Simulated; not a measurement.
# Formation energy and levels of the interstitial Na_i (void) in Si3N4 (P6_3/m)

Charge states of Na_i (void) in Si3N4 (P6_3/m), set against the band edges. Model: a cell of 126 host atoms with 1 Na put in.

Main program and level: unnamed code; place-levels on PBEsol runs: charge-transition levels and formation energies with image-charge correction and potential alignment at the atomic sites; PAW set soft_1.

**1. Set-up**

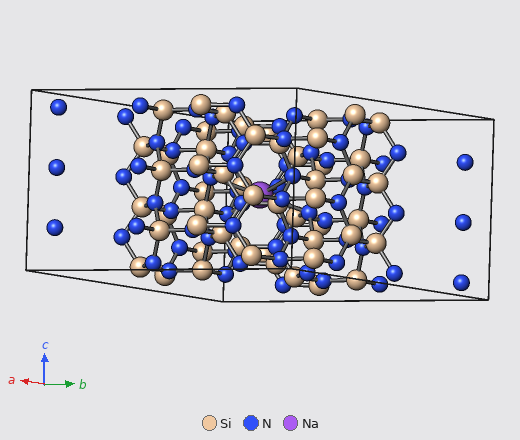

Start, viewed from a free direction; silicon light orange, nitrogen blue, sodium purple. Bonds to atoms that aren't drawn are left out.

The cell holds 127 atoms: 54 Si, 72 N and 1 Na. Its edges and angles: a = 13.206 Å, b = 13.206 Å, c = 8.731 Å, α = 90.0°, β = 90.0°, γ = 120.0°. It derives from Si3N4 (space group P6_3/m). Nearest the centre at fractional (0.000, 1.000, 0.667): Na127 at 0.00 Å, N117 at 2.52 Å, N121 at 2.52 Å, N112 at 2.52 Å, N76 at 2.52 Å, N69 at 2.52 Å, N84 at 2.52 Å, Si102 at 2.79 Å.

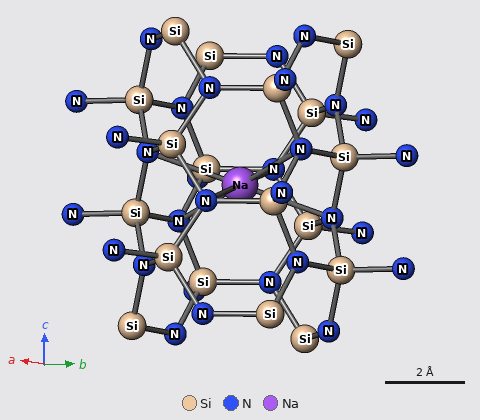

The atoms within 5 Å of the centre.

Known beforehand: the electronic dielectric constant, (4.29, 4.29, 4.37), and the static one, (8.29, 8.29, 8.25), from a response run on this crystal (DFPT, PBEsol) at that run's own cell.

The cell's shortest repeat is 8.7 Å.

**2. What was run first**

A transition level is the Fermi level at which two charge states cost the same, so each charge needs its own total energy, at its own relaxed structure.

Random displacements of about 0.05 Å break the site symmetry at the start, so that the relaxation can reach a distorted minimum if there is one. Forces are taken at one point at (¼, ¼, ¼). The cell holds 1 electron fewer than the neutral one, with a uniform background that keeps it neutral on the whole.

The sampling was tested on the host first: at the k-points planned (1x1x1 shifted 0.25 0.25 0.25) its energy lies 0.000 eV an atom from the dense-mesh value, under the bound of 0.02 eV set for this test; that bounds the host's error, not the defect's.

One state's input; the others differ in charge, spin, start and seed, and in occupations where the table says so.

qp1.relax/input.yaml

```yaml
crystal:
  lattice:
    - [11.43668588, 6.60297367, 0.0]
    - [-11.43668588, 6.60297367, 0.0]
    - [0.0, 0.0, 2.91025578]
  atoms:
    - { symbol: Si, position: [0.01950046, 0.80655545, 0.75] }
    - { symbol: Si, position: [0.3528338, 0.47322211, 0.75] }
    - { symbol: Si, position: [0.68616713, 0.13988878, 0.75] }
    - { symbol: Si, position: [0.21294502, 0.01950046, 0.25] }
    - { symbol: Si, position: [0.54627835, 0.68616713, 0.25] }
    - { symbol: Si, position: [0.87961168, 0.3528338, 0.25] }
    - { symbol: Si, position: [0.13988878, 0.45372165, 0.25] }
    - { symbol: Si, position: [0.47322211, 0.12038832, 0.25] }
    - { symbol: Si, position: [0.80655545, 0.78705498, 0.25] }
    - { symbol: Si, position: [0.19344455, 0.21294502, 0.75] }
    - { symbol: Si, position: [0.52677789, 0.87961168, 0.75] }
    - { symbol: Si, position: [0.86011122, 0.54627835, 0.75] }
    - { symbol: Si, position: [0.12038832, 0.6471662, 0.75] }
    - { symbol: Si, position: [0.45372165, 0.31383287, 0.75] }
    - { symbol: Si, position: [0.78705498, 0.98049954, 0.75] }
    - { symbol: Si, position: [0.31383287, 0.86011122, 0.25] }
    - { symbol: Si, position: [0.6471662, 0.52677789, 0.25] }
    - { symbol: Si, position: [0.98049954, 0.19344455, 0.25] }
    - { symbol: "N", position: [0.0, 0.66666667, 0.75] }
    - { symbol: "N", position: [0.33333333, 0.33333333, 0.75] }
    - { symbol: "N", position: [0.66666667, 0.0, 0.75] }
    - { symbol: "N", position: [0.0, 0.33333333, 0.25] }
    - { symbol: "N", position: [0.33333333, 0.0, 0.25] }
    - { symbol: "N", position: [0.66666667, 0.66666667, 0.25] }
    - { symbol: "N", position: [0.21345843, 0.45653274, 0.75] }
    - { symbol: "N", position: [0.54679176, 0.12319941, 0.75] }
    - { symbol: "N", position: [0.8801251, 0.78986608, 0.75] }
    - { symbol: "N", position: [0.09025902, 0.8801251, 0.25] }
    - { symbol: "N", position: [0.42359235, 0.54679176, 0.25] }
    - { symbol: "N", position: [0.75692569, 0.21345843, 0.25] }
    - { symbol: "N", position: [0.12319941, 0.57640765, 0.25] }
    - { symbol: "N", position: [0.45653274, 0.24307431, 0.25] }
    - { symbol: "N", position: [0.78986608, 0.90974098, 0.25] }
    - { symbol: "N", position: [0.21013392, 0.09025902, 0.75] }
    - { symbol: "N", position: [0.54346726, 0.75692569, 0.75] }
    - { symbol: "N", position: [0.87680059, 0.42359235, 0.75] }
    - { symbol: "N", position: [0.1198749, 0.21013392, 0.25] }
    - { symbol: "N", position: [0.45320824, 0.87680059, 0.25] }
    - { symbol: "N", position: [0.78654157, 0.54346726, 0.25] }
    - { symbol: "N", position: [0.24307431, 0.78654157, 0.75] }
    - { symbol: "N", position: [0.57640765, 0.45320824, 0.75] }
    - { symbol: "N", position: [0.90974098, 0.1198749, 0.75] }
  supercell: [1, 1, 3]
  defects: [{ interstitial: { symbol: Na, position: [0.0, 1.0, 0.666667] } }]
total_charge: 1
basis:
  ecutwfc: 420
  xc_grid: 2
hamiltonian:
  xc: pbesol
  pseudopotentials: { kind: paw, paw: { folder: soft_1 }, xc_functional: pbe }
kpoints:
  mp_grid: { grid: [1, 1, 1], shift: [0.25, 0.25, 0.25] }
scf:
  occupations: { method: fixed }
  max_iter: 80
output:
  forces: true
  charged_corrections: { epsilon: [4.29, 4.29, 4.37], static_epsilon: [8.29, 8.29, 8.25] }
relax:
  f_tol: 0.02
  max_steps: 80
  random_displacement: { amplitude: 0.05, seed: 7713 }
checkpoint:
  write: "../qp1.relax.run"
  compress: false
  write_wavefunctions: true
  write_every: 100000
```

Run with:

```bash
$ dft run input.yaml --threads 4 --pin off --max-ram 15073MiB --backend cpu --events-out ev --progress --plain --runs-dir out
```

The relaxed structure is kept and the sampling changed to a 2×2×2 shifted mesh.

The run of this state that the levels use, under PBEsol:

qp1.point/input.yaml

```yaml
crystal:
  checkpoint: "../qp1.relax.run"
  host: checkpoint
total_charge: 1
basis:
  ecutwfc: 420
  xc_grid: 2
hamiltonian:
  xc: pbesol
  pseudopotentials: { kind: paw, paw: { folder: soft_1 }, xc_functional: pbe }
kpoints:
  mp_grid: { grid: [2, 2, 2], shift: [0.5, 0.5, 0.5] }
scf:
  occupations: { method: fermi_dirac, width: 0.01 }
  max_iter: 80
output:
  forces: true
  eigenvalues: true
  charged_corrections:
    epsilon: [4.29, 4.29, 4.37]
    static_epsilon: [8.29, 8.29, 8.25]
    defect_position: [0.0, 1.0, 0.666667]
  eigenstates: { localisation: true }
  populations: true
  band_densities: [{ bands: [v1, v1] }, { bands: [c1, c1] }]
  write_density: true
  write_potential: true
  volumetric_format: npy
checkpoint:
  read: "../qp1.relax.run"
  write: "../qp1.point.run"
  compress: false
  write_wavefunctions: false
  write_every: 100000
```

Relaxations under PBEsol at one point at (¼, ¼, ¼); times on 4 threads of Arm Neoverse V1, shared host:

| charge | moment (μB) | occupations | outcome | steps | largest displacement against the far atoms (Å) | time |
| --- | --- | --- | --- | --- | --- | --- |
| 0 | 1 | fixed | converged | 11 | 0.06 | 11 min |
| +1 | 0 | fixed | converged | 5 | 0.06 | 2.8 min |

Single points under PBEsol at a 2×2×2 shifted mesh; times on 4 threads of Arm Neoverse V1, shared host:

| charge | moment (μB) | occupations | outcome | time |
| --- | --- | --- | --- | --- |
| 0 | 1 | fermi-dirac | converged | 9.1 min |
| +1 | 0 | fermi-dirac | converged | 4.1 min |

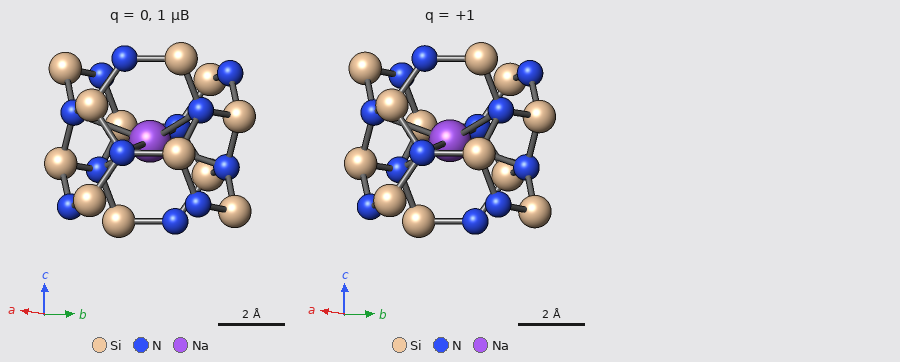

The structures near the centre after relaxation with PBEsol, by charge.

Distances (Å) from Na127 to the nearest atoms after relaxation with PBEsol:

| charge | moment (μB) | 1. | 2. | 3. | 4. | 5. | 6. |
| --- | --- | --- | --- | --- | --- | --- | --- |
| 0 | 1 | N 2.48 | N 2.48 | N 2.49 | N 2.49 | N 2.50 | N 2.50 |
| +1 | 0 | N 2.48 | N 2.48 | N 2.48 | N 2.49 | N 2.49 | N 2.49 |

**3. Placing the levels, PBEsol**

A charged cell interacts with its images and the background, and its potential has another zero than the host's. place-levels removes the first by a point-charge model, screened by the static dielectric constant since the ions have relaxed around the charge, and the second by comparing potentials at atoms far from the defect.

The host is a run of the defect-free crystal in the same cutoffs, grids and k-points, so that basis and sampling errors cancel in part in the differences. Its band edges come from a run of the primitive cell that searches the zone for them. The host is run in a cell of 42 atoms on a matching mesh. Chemical potentials are energies per atom of Na (bcc), run with the same functional and cutoff.

levels.point.yaml

```yaml
host:
  run: host.point.run
  levels_from: { run: edges.point.run }
states: [q0_M1.point.run, qp1.point.run]
geometry_from:
  q0_M1.point.run: q0_M1.relax.run
  qp1.point.run: qp1.relax.run
  host.point.run: host.relax.run
chemical_potentials:
  Na:
    energy: -1475.868459
    dataset: <sha256 of the dataset>
epsilon: [4.29, 4.29, 4.37]
static_epsilon: [8.29, 8.29, 8.25]
vertical:
  - { from: qp1.point.run, to: qp1.point_neutral.run }
```

Run with:

```bash
$ dft place-levels levels.point.yaml -- --threads 4 --pin off --max-ram 15073MiB
```

Numbers of over 12 decimals in the logs are rounded to 6 here.

The log of the run:

```text
[... repeated set-up lines and file paths are left out, and long positions are rounded to six places ...]
(+1/0) 4.223 eV above the valence edge (+4.293 eV without the band-filling correction), in the conduction band
formation energy of charge +1: -1.753 eV with the Fermi level at the valence edge
formation energy of charge 0: +2.470 eV with the Fermi level at the valence edge
vertical +1 to 0: no energy, since no alignment is typed
  the change from vertical[0].from (qp1.point.run) to vertical[0].to (qp1.point_neutral.run): by its potential at epsilon [4.29, 4.29, 4.37] it stands at 0.002 1.000 0.664, with an rms radius of about 6.6 Å (3.9 3.9 3.7 Å across the planes of the cell's [...]
  edges by pbesol of host.levels_from (edges.point.run), its mesh sampled to repeats of 26.19 Å (the valence edge +0.130 eV and the conduction edge -0.336 eV from those of the host's own run), gap 4.186 eV; the host is sampled to repeats of 26.41 Å
  the defect's cells are sampled to repeats of 26.41 Å, like sampling
  charge +1: -62450.1319 eV with its correction of +0.331 eV, at epsilon [8.29, 8.29, 8.25], aligned at sites: +0.1123 eV, mean over 102 atomic sites at or beyond 4.37 Å from the defect at [0.0000, 1.0000, 0.6667], with +0.016888 for the charge's moments and [...]
  charge 0: +0.000 eV for its dipole among its images, +0.000 omitted
  states[0] (q0_M1.point.run): levels filled in part (TS 0.003 eV): its energy is of no whole electron's
  of states[1] (qp1.point.run): how wide its charge is, is not read beside other atoms or cores, and a band state would take no correction. [...]
  of states[0] (q0_M1.point.run): a band-filling correction moves a carrier to the host's band edge, which changes its energy by -0.069 eV
  of vertical[0].from (qp1.point.run): it parts from the run at its places by a charge that spreads by about 3.7 Å along one vector (1.5 Å or more is wide), by its potential at epsilon [4.29, 4.29, 4.37], taken for that of held ions (one typed too small [...]
  vertical[0].to (qp1.point_neutral.run): levels filled in part (TS 0.005 eV): its energy is of no whole electron's
```

Run time: 0.34 s. Hardware: 4 threads of Arm Neoverse V1, shared host.

Levels between the charges placed, in eV above the valence top:

|  | gap (eV) | (+1/0) |
| --- | --- | --- |
| PBEsol | 4.19 | 4.22 |

Corrections by state:

| charge | moment (μB) | image terms and alignment (eV) | band filling (eV) | ε used | over the lowest of its charge, as the program ranks them, band filling apart (eV) |
| --- | --- | --- | --- | --- | --- |
| +1 | 0.0 | 0.331 | - | principal values (8.25, 8.29, 8.29) | 0.000 |
| 0 | 1.0 | 0.000 | -0.069 | - | 0.000 |

The charged structures listed were also run neutral, and place-levels reads from each pair, by the potential or the spins, how wide the charge is by which they differ; that can be the carrier of either run.

| charge | rms radius (Å) | spread where it is widest against the cell (Å) | wide from (Å) | reading |
| --- | --- | --- | --- | --- |
| +1 | 6.6 | 3.73 | 1.51 | wide |

The neutral runs of these pairs need not share the spin of the lowest neutral state, and very wide values only mean spread over the cell.

From the program's caveats on the states, each cut to its opening words:

- charge +1: how wide its charge is, is not read beside other atoms or cores, and a band state would take no correction
- charge 0 (1 μB): a band-filling correction moves a carrier to the host's band edge, which changes its energy by -0.069 eV

The host's formation energy from the elements is -1.218 eV per atom; it sets how far the chemical potentials can move.

Limit set by the element alone; other compounds of these elements are not counted. Chemical potentials from the elements' reference states: N 0.00 eV, Si -2.84 eV, Na 0.00 eV. Formation energies (N-rich), with the Fermi level at the valence top and at the conduction bottom (gap 4.19 eV):

| charge | at valence top (eV) | at conduction bottom (eV) | correction included (eV) |
| --- | --- | --- | --- |
| +1 | -1.75 | 2.43 | 0.33 |
| 0 | 2.47 | 2.47 | -0.07 |

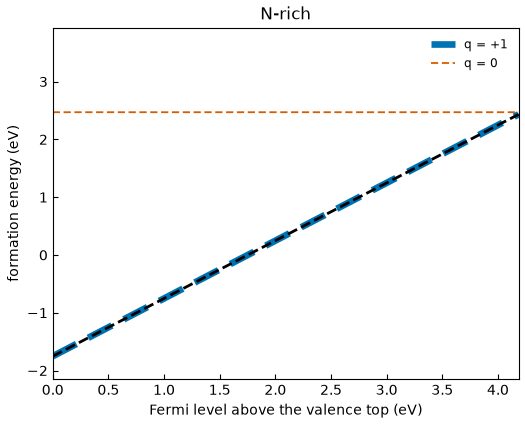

Formation energy against Fermi level; the thick line follows the lowest charge state.

Limit set by the element alone; other compounds of these elements are not counted. Chemical potentials from the elements' reference states: Si 0.00 eV, N -2.13 eV, Na 0.00 eV. Formation energy by charge state (Si-rich; gap 4.19 eV):

| charge | at valence top (eV) | at conduction bottom (eV) | correction included (eV) |
| --- | --- | --- | --- |
| +1 | -1.75 | 2.43 | 0.33 |
| 0 | 2.47 | 2.47 | -0.07 |

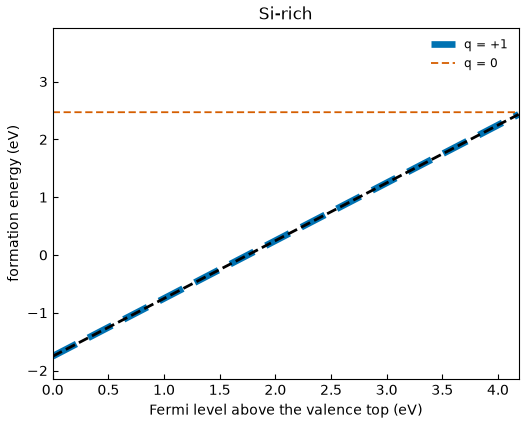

Formation energy against Fermi level; the thick line follows the lowest charge state.

Charge transition levels, in eV, zero at the valence-band top of the host:

|  | conduction bottom | valence top |
| --- | --- | --- |
| Na_i (void) | 4.19 | 0.00 |

|  | level | energy (eV) |
| --- | --- | --- |
| Na_i (void) | (+1/0) | 4.22 |

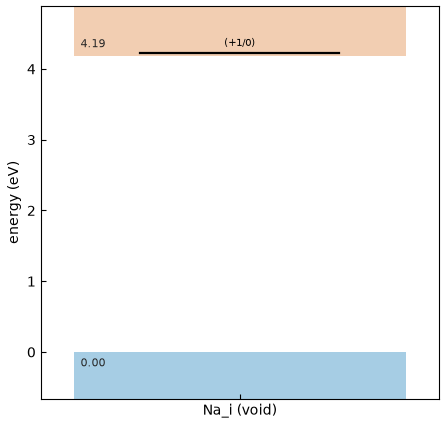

Charge transition levels. Shaded: valence and conduction bands.

**4. Effect of the sampling**

The relaxations' own energies give the levels at their sampling, for comparison.

levels.relax_mesh.yaml

```yaml
host:
  run: host.relax.run
  levels_from: { run: edges.relax.run }
states: [q0_M1.relax.run, qp1.relax.run]
chemical_potentials:
  Na:
    energy: -1475.868459
    dataset: <sha256 of the dataset>
```

Run with:

```bash
$ dft place-levels levels.relax_mesh.yaml -- --threads 4 --pin off --max-ram 15073MiB
```

The log of the run:

```text
[...]
formation energy of charge +1: -1.753 eV with the Fermi level at the valence edge
formation energy of charge 0: +2.468 eV with the Fermi level at the valence edge
  edges by pbesol of host.levels_from (edges.relax.run), its mesh sampled to repeats of 26.19 Å (the valence edge +0.231 eV and the conduction edge -0.359 eV from those of the host's own run), gap 4.186 eV; the host is sampled to repeats of 15.83 Å
[... the lines on each state left out ...]
```

Wall time 0.15 s (4 threads).

Levels between neighbouring charges, in eV above the valence top:

|  | gap (eV) | (+1/0) |
| --- | --- | --- |
| one point at (¼, ¼, ¼) | 4.19 | 4.22 |
| a 2×2×2 shifted mesh | 4.19 | 4.22 |

Going from one point at (¼, ¼, ¼) to a 2×2×2 shifted mesh moves formation energies against the elements by up to 0.00 eV; band-filling terms, which differ between samplings, are in these energies.

**5. Outcome**

* gap of the host: 4.19 eV (PBEsol)
* level (plus 1/0): 4.22 eV above the valence top, past the conduction bottom (4.29 eV above the valence top without the band-filling term)
* lowest of the charges placed, just above the valence top (0.02 eV): +1
* lowest of the charges placed, just below the conduction bottom (0.02 eV): +1
* lowest formation energy at mid-gap of the charges run, N-rich: 0.34 eV
* lowest formation energy at mid-gap of the charges run, Si-rich: 0.34 eV

In words: Of the charges placed (0 and +1), +1 is the lowest from 0.02 eV above the valence top to 0.02 eV below the conduction bottom, a gap of 4.19 eV. Charges above +1 and below 0 were not placed, so these runs say nothing of levels that involve them. States placed: +1 at 0 μB; 0 at 1 μB. Other spin states or structures, where not listed, weren't placed. The program finds carriers beyond a band edge of the host and adds a band-filling term at charge 0 (-0.07 eV); steps to such a charge show no bound level, and a defect level inside a band would be read the same way. Na is taken at its element; compounds, which aren't counted here, bound the chemical potentials and would shift these formation energies. Going from one point at (¼, ¼, ¼) to a 2×2×2 shifted mesh moves formation energies against the elements by up to 0.00 eV; band-filling terms, which differ between samplings, are in these energies. Keep in mind: the images are only 8.7 Å apart; PBEsol makes the gap too small and tends to spread out bound carriers; where a gas molecule sets a chemical potential or the host's formation energy, its binding is uncorrected; force components of up to 0.17 eV/Å remain in a run at the final settings.

[Logs are printed without paths, hosts, clocks, repeated set-up lines and the standing remarks that a program may print on its own settings, such as how far it seeks lower states.]

[Hosts, paths, dates, database ids (printed as entryN), source tags and the programs' standing remarks are cut or masked in the printed files.]

[Where a table of states has a column of steps, it counts the stored structures, which are thinned; the runs took as many ionic steps or more.]

[A defect's name tells the site on which it was built; relaxed atoms can leave that site.]

[For some hosts the program warned that the k-mesh of the response run may be too coarse for force constants and the static dielectric constant; such warnings are not shown here.]
